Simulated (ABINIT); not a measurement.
Li: band-structure run (part 1 of 3)

The run: band-structure run of Li (Im-3m, 2 atoms in the cell). Method and program: Kohn-Sham DFT of a periodic cell, WC, JTH PAW PBE v2.0, no spin polarisation (ABINIT 10.8.3).

The structure derives from an entry of the Crystallography Open Database.

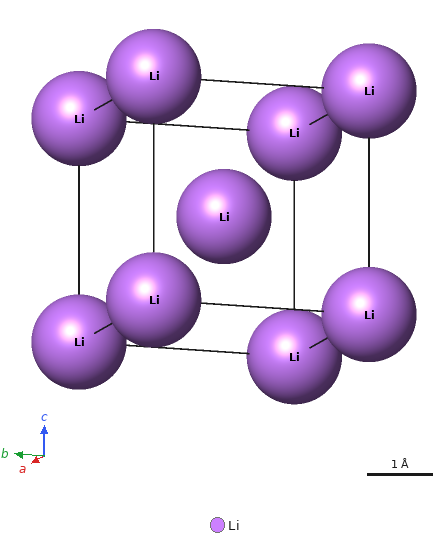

**Figure 1.** The input geometry (spheres-only view of the cell of the calculation, seen at an oblique angle).

**Input**
```
# Datasets: ground state, then fixed potential
ndtset 2

# Pseudopotentials
pp_dirpath "./"
pseudos "Li.GGA_PBE-JTH.xml"

# Structure
acell 3.5093 3.5093 3.5093 Angstrom
angdeg 90.0 90.0 90.0
spgroup 229
brvltt 0
chkprim 0
ntypat 1
znucl 3
natom 2
natrd 1
typat 1
xred
     0.0000000000     0.0000000000     0.0000000000

# Plane-wave basis
ecut 21.0
pawecutdg 42.0

# Exchange and correlation
ixc 23

# Bands and occupations
occopt 7
tsmear 0.00183747

# SCF cycle
nstep 100

# Output
iomode 3
prtwf 0
prteig 0
prtebands 0
prtden1 1

# Dataset 1
kptopt1 1
ngkpt1 8 8 8
nshiftk1 1
shiftk1 0.0 0.0 0.0
nband1 7
tolvrs1 1.0e-9

# Dataset 2: bands along G-X-M-G-R-X
iscf2 -2
getden2 1
nband2 11
nbdbuf2 2
tolwfr2 1.0e-12
kptopt2 -5
ndivsm2 5
prteig2 1
prtvol2 -3
kptbounds2
     0.0000000000     0.0000000000     0.0000000000
     0.0000000000     0.5000000000     0.0000000000
     0.5000000000     0.5000000000     0.0000000000
     0.0000000000     0.0000000000     0.0000000000
     0.5000000000     0.5000000000     0.5000000000
     0.0000000000     0.5000000000     0.0000000000
```

Hardware: 1 thread of Arm Neoverse V1, 24 GiB of memory available, shared host.

Launched with:
```bash
abinit run.abi > log 2>&1
```

**The program's output**
```
.Version 10.8.3 of ABINIT
 DATASET    1 : the unit cell is not primitive
================================================================================
 Values of the parameters that define the memory need for DATASET  1.
     intxc =       0    ionmov =       0      iscf =      17    lmnmax =       9
     lnmax =       5     mgfft =      30  mpssoang =       2    mqgrid =    3001
     natom =       2  nloc_mem =       2    nspden =       1   nspinor =       1
    nsppol =       1      nsym =      96    n1xccc =       1    ntypat =       1
    occopt =       7   xclevel =       2
       mpw =        1364          nfft =       27000          nkpt =          35
 PAW method is used; the additional fine FFT grid is defined by:
   mgfftf=        40    nfftf =     64000
================================================================================
================================================================================

 DATASET    2 : the unit cell is not primitive
================================================================================
 Values of the parameters that define the memory need for DATASET  2.
     intxc =       0    ionmov =       0      iscf =      -2    lmnmax =       9
     lnmax =       5     mgfft =      30  mpssoang =       2    mqgrid =    3001
     natom =       2  nloc_mem =       2    nspden =       1   nspinor =       1
    nsppol =       1      nsym =      96    n1xccc =       1    ntypat =       1
    occopt =       7   xclevel =       2
       mpw =        1356          nfft =       27000          nkpt =          34
 PAW method is used; the additional fine FFT grid is defined by:
   mgfftf=        40    nfftf =     64000
================================================================================
================================================================================

--------------------------------------------------------------------------------
------------- Echo of variables that govern the present computation ------------
--------------------------------------------------------------------------------
 -outvars: echo values of preprocessed input variables --------
            acell      6.6316158936E+00  6.6316158936E+00  6.6316158936E+00 Bohr
              amu      6.94100000E+00
          chkprim           0
             ecut      2.10000000E+01 Hartree
           getden1          0
           getden2          1
             iscf1         17
             iscf2         -2
              ixc          23
           jdtset        1    2
           kptopt1          1
           kptopt2         -5
         kptrlatt        8    0    0      0    8    0      0    0    8
          kptrlen1     5.30529271E+01
          kptrlen2     3.00000000E+01
            natom           2
            nband1          7
            nband2         11
           nbdbuf1          0
           nbdbuf2          2
           ndtset           2
           ndivsm1          0
           ndivsm2          5
            ngfft          30      30      30
          ngfftdg          40      40      40
             nkpt1         35
             nkpt2         34
            nstep         100
             nsym          96
           ntypat           1
           occopt           7
        pawecutdg      4.20000000E+01 Hartree
         pawxcdev           0
        prtebands           0
           prteig1          0
           prteig2          1
           prtvol1          0
           prtvol2         -3
            prtwf           0
           shiftk1     0.00000000E+00  0.00000000E+00  0.00000000E+00
           shiftk2     5.00000000E-01  5.00000000E-01  5.00000000E-01
           tolvrs1     1.00000000E-09
           tolvrs2     0.00000000E+00
           tolwfr1     0.00000000E+00
           tolwfr2     1.00000000E-12
           tsmear      1.83747000E-03 Hartree
            typat      1  1
           useylm           1
           xangst      0.0000000000E+00  0.0000000000E+00  0.0000000000E+00
                       1.7546500000E+00  1.7546500000E+00  1.7546500000E+00
            xcart      0.0000000000E+00  0.0000000000E+00  0.0000000000E+00
                       3.3158079468E+00  3.3158079468E+00  3.3158079468E+00
             xred      0.0000000000E+00  0.0000000000E+00  0.0000000000E+00
                       5.0000000000E-01  5.0000000000E-01  5.0000000000E-01
            znucl        3.00000

================================================================================

 chkinp: Checking input parameters for consistency, jdtset=   1.

 chkinp: Checking input parameters for consistency, jdtset=   2.

================================================================================
== DATASET  1 ==================================================================

--- !DatasetInfo
iteration_state: {dtset: 1, }
dimensions: {natom: 2, nkpt: 35, mband: 7, nsppol: 1, nspinor: 1, nspden: 1, mpw: 1364, }
cutoff_energies: {ecut:  21.0, pawecutdg:  42.0, }
electrons: {nelect:   6.00000000E+00, charge:   0.00000000E+00, occopt:   7.00000000E+00, tsmear:   1.83747000E-03, }
meta: {optdriver: 0, ionmov: 0, optcell: 0, iscf: 17, paral_kgb: 0, }
...

 Exchange-correlation functional for the present dataset will be:
  GGA: Wu Cohen functional - ixc=23
  Z. Wu and R. E. Cohen, PRB 73, 235116 (2006)

 Real(R)+Recip(G) space primitive vectors, cartesian coordinates (Bohr,Bohr^-1):
 R(1)=  6.6316159  0.0000000  0.0000000  G(1)=  0.1507928  0.0000000  0.0000000
 R(2)=  0.0000000  6.6316159  0.0000000  G(2)=  0.0000000  0.1507928  0.0000000
 R(3)=  0.0000000  0.0000000  6.6316159  G(3)=  0.0000000  0.0000000  0.1507928
 Unit cell volume ucvol=  2.9164739E+02 bohr^3
 Angles (23,13,12)=  9.00000000E+01  9.00000000E+01  9.00000000E+01 degrees

 Coarse grid specifications (used for wave-functions):

 getcut: wavevector=  0.0000  0.0000  0.0000  ngfft=  30  30  30
         ecut(hartree)=     21.000   => boxcut(ratio)=   2.19294

 Fine grid specifications (used for densities):

 getcut: wavevector=  0.0000  0.0000  0.0000  ngfft=  40  40  40
         ecut(hartree)=     42.000   => boxcut(ratio)=   2.06753

--- Pseudopotential description ------------------------------------------------
- pspini: atom type   1  psp file is ./Li.GGA_PBE-JTH.xml
 Pseudopotential format is: paw10
 basis_size (lnmax)=  5 (lmn_size=  9), orbitals=   0   0   0   1   1
 Spheres core radius: rc_sph= 1.60264751
 Shapefunction is BESSEL type: shapef(r,l)=aa(1,l)*jl(q(1,l)*r)+aa(2,l)*jl(q(2,l)*r)
 Radius for shape functions =  1.30023672
 Compensation charge density is not taken into account in XC energy/potential

   6.86774662E+01                                ecore*ucvol(ha*bohr**3)
--------------------------------------------------------------------------------

================================================================================

--- !BeginCycle
iteration_state: {dtset: 1, }
solver: {iscf: 17, nstep: 100, nline: 4, wfoptalg: 10, }
tolerances: {tolvrs: 1.00E-09, }
...

     iter   Etot(hartree)      deltaE(h)  residm     nres2
 ETOT  1  -14.896564588042    -1.490E+01 1.192E+00 4.891E-01
 ETOT  2  -14.971366824001    -7.480E-02 1.170E-02 1.141E-01
 ETOT  3  -14.971195773891     1.711E-04 1.741E-03 4.807E-02
 ETOT  4  -14.971063269541     1.325E-04 3.383E-03 3.978E-05
 ETOT  5  -14.971063433532    -1.640E-07 2.525E-04 7.436E-06
 ETOT  6  -14.971063405450     2.808E-08 1.768E-04 8.318E-07
 ETOT  7  -14.971063398474     6.976E-09 2.869E-04 3.840E-07
 ETOT  8  -14.971063396985     1.489E-09 3.826E-05 5.463E-09
 ETOT  9  -14.971063396945     4.079E-11 4.912E-05 1.367E-10

 At SCF step    9       nres2   =  1.37E-10 < tolvrs=  1.00E-09 =>converged.

 Cartesian components of stress tensor (hartree/bohr^3)
  sigma(1 1)=  3.92859091E-05  sigma(3 2)=  0.00000000E+00
  sigma(2 2)=  3.92859091E-05  sigma(3 1)=  0.00000000E+00
  sigma(3 3)=  3.92859091E-05  sigma(2 1)=  0.00000000E+00

--- !ResultsGS
iteration_state: {dtset: 1, }
comment   : Summary of ground state results
lattice_vectors:
- [  6.6316159,   0.0000000,   0.0000000, ]
- [  0.0000000,   6.6316159,   0.0000000, ]
- [  0.0000000,   0.0000000,   6.6316159, ]
lattice_lengths: [   6.63162,    6.63162,    6.63162, ]
lattice_angles: [ 90.000,  90.000,  90.000, ] # degrees, (23, 13, 12)
lattice_volume:   2.9164739E+02
convergence: {deltae:  4.079E-11, res2:  1.367E-10, residm:  4.912E-05, diffor: null, }
etotal    :  -1.49710634E+01
entropy   :   0.00000000E+00
fermie    :  -6.89557136E-03
cartesian_stress_tensor: # hartree/bohr^3
- [  3.92859091E-05,   0.00000000E+00,   0.00000000E+00, ]
- [  0.00000000E+00,   3.92859091E-05,   0.00000000E+00, ]
- [  0.00000000E+00,   0.00000000E+00,   3.92859091E-05, ]
pressure_GPa:  -1.1558E+00
xred      :
- [  0.0000E+00,   0.0000E+00,   0.0000E+00, Li]
- [  5.0000E-01,   5.0000E-01,   5.0000E-01, Li]
cartesian_forces: # hartree/bohr
- [ -0.00000000E+00,  -0.00000000E+00,  -0.00000000E+00, ]
- [ -0.00000000E+00,  -0.00000000E+00,  -0.00000000E+00, ]
force_length_stats: {min:   0.00000000E+00, max:   0.00000000E+00, mean:   0.00000000E+00, }
...

 Integrated electronic density in atomic spheres:
 ------------------------------------------------
 Atom  Sphere_radius  Integrated_density
    1        1.60265          2.04623790
    2        1.60265          2.04623790

================================================================================

 ----iterations are completed or convergence reached----

 Mean square residual over all n,k,spin=   23.258E-08; max=  49.124E-06
 reduced coordinates (array xred) for    2 atoms
       0.000000000000      0.000000000000      0.000000000000
       0.500000000000      0.500000000000      0.500000000000
 rms dE/dt=  0.0000E+00; max dE/dt=  0.0000E+00; dE/dt below (all hartree)
    1       0.000000000000      0.000000000000      0.000000000000
    2       0.000000000000      0.000000000000      0.000000000000

 cartesian coordinates (angstrom) at end:
    1      0.00000000000000     0.00000000000000     0.00000000000000
    2      1.75465000000000     1.75465000000000     1.75465000000000

 cartesian forces (hartree/bohr) at end:
    1     -0.00000000000000    -0.00000000000000    -0.00000000000000
    2     -0.00000000000000    -0.00000000000000    -0.00000000000000
 frms,max,avg= 0.0000000E+00 0.0000000E+00   0.000E+00  0.000E+00  0.000E+00 h/b

 cartesian forces (eV/Angstrom) at end:
    1     -0.00000000000000    -0.00000000000000    -0.00000000000000
    2     -0.00000000000000    -0.00000000000000    -0.00000000000000
 frms,max,avg= 0.0000000E+00 0.0000000E+00   0.000E+00  0.000E+00  0.000E+00 e/A
 length scales=  6.631615893648  6.631615893648  6.631615893648 bohr
              =  3.509300000000  3.509300000000  3.509300000000 angstroms
 Fermi (or HOMO) energy (hartree) =  -0.00690   Average Vxc (hartree)=  -0.24543
 Eigenvalues (hartree) for nkpt=  35  k points:
 kpt#   1, nband=  7, wtk=  0.00195, kpt=  0.0000  0.0000  0.0000 (reduced coord)
  -1.71191   -1.71098   -0.13696    0.18725    0.18725    0.18725    0.26671
      occupation numbers for kpt#   1
   2.00000    2.00000    2.00000    0.00000    0.00000    0.00000    0.00000
 prteigrs : prtvol=0 or 1, do not print more k-points.

--- !EnergyTerms
iteration_state     : {dtset: 1, }
comment             : Components of total free energy in Hartree
kinetic             :  3.04292191027097E+00
hartree             :  3.04426731142247E+00
xc                  : -1.19282014199197E+00
Ewald energy        : -4.93893216537899E+00
psp_core            :  2.35481163169584E-01
local_psp           : -7.00376825172262E+00
PAW spherical_terms : -8.15818554603162E+00
internal            : -1.49710357202622E+01
'-kT*entropy'       : -3.57385139186486E-05
total_energy        : -1.49710714587761E+01
total_energy_eV     : -4.07383607980939E+02
...

--- !EnergyTermsDC
iteration_state     : {dtset: 1, }
comment             : '"Double-counting" decomposition of free energy'
band_energy         : -6.96272819858846E+00
Ewald energy        : -4.93893216537899E+00
psp_core            :  2.35481163169584E-01
xc_dc               : -2.69848934832467E+00
PAW spherical_terms : -6.06359109308111E-01
internal            : -1.49710276584306E+01
'-kT*entropy'       : -3.57385139186486E-05
total_energy_dc     : -1.49710633969446E+01
total_energy_dc_eV  : -4.07383388607327E+02
...

 Cartesian components of stress tensor (hartree/bohr^3)
  sigma(1 1)=  3.92859091E-05  sigma(3 2)=  0.00000000E+00
  sigma(2 2)=  3.92859091E-05  sigma(3 1)=  0.00000000E+00
  sigma(3 3)=  3.92859091E-05  sigma(2 1)=  0.00000000E+00

-Cartesian components of stress tensor (GPa)         [Pressure= -1.1558E+00 GPa]
- sigma(1 1)=  1.15583135E+00  sigma(3 2)=  0.00000000E+00
- sigma(2 2)=  1.15583135E+00  sigma(3 1)=  0.00000000E+00
- sigma(3 3)=  1.15583135E+00  sigma(2 1)=  0.00000000E+00

================================================================================
== DATASET  2 ==================================================================

--- !DatasetInfo
iteration_state: {dtset: 2, }
dimensions: {natom: 2, nkpt: 34, mband: 11, nsppol: 1, nspinor: 1, nspden: 1, mpw: 1356, }
cutoff_energies: {ecut:  21.0, pawecutdg:  42.0, }
electrons: {nelect:   6.00000000E+00, charge:   0.00000000E+00, occopt:   7.00000000E+00, tsmear:   1.83747000E-03, }
meta: {optdriver: 0, ionmov: 0, optcell: 0, iscf: -2, paral_kgb: 0, }
...

 mkfilename : getden/=0, take file _DEN from output of DATASET   1.

 Exchange-correlation functional for the present dataset will be:
  GGA: Wu Cohen functional - ixc=23
  Z. Wu and R. E. Cohen, PRB 73, 235116 (2006)

 Real(R)+Recip(G) space primitive vectors, cartesian coordinates (Bohr,Bohr^-1):
 R(1)=  6.6316159  0.0000000  0.0000000  G(1)=  0.1507928  0.0000000  0.0000000
 R(2)=  0.0000000  6.6316159  0.0000000  G(2)=  0.0000000  0.1507928  0.0000000
 R(3)=  0.0000000  0.0000000  6.6316159  G(3)=  0.0000000  0.0000000  0.1507928
 Unit cell volume ucvol=  2.9164739E+02 bohr^3
 Angles (23,13,12)=  9.00000000E+01  9.00000000E+01  9.00000000E+01 degrees

 Coarse grid specifications (used for wave-functions):

 getcut: wavevector=  0.0000  0.0000  0.0000  ngfft=  30  30  30
         ecut(hartree)=     21.000   => boxcut(ratio)=   2.19294

 Fine grid specifications (used for densities):

 getcut: wavevector=  0.0000  0.0000  0.0000  ngfft=  40  40  40
         ecut(hartree)=     42.000   => boxcut(ratio)=   2.06753
--------------------------------------------------------------------------------
```

The WC band structure behind this (2 atoms in its input) took 15 s (wall time) on one thread of Arm Neoverse V1. The machine was shared with other jobs.
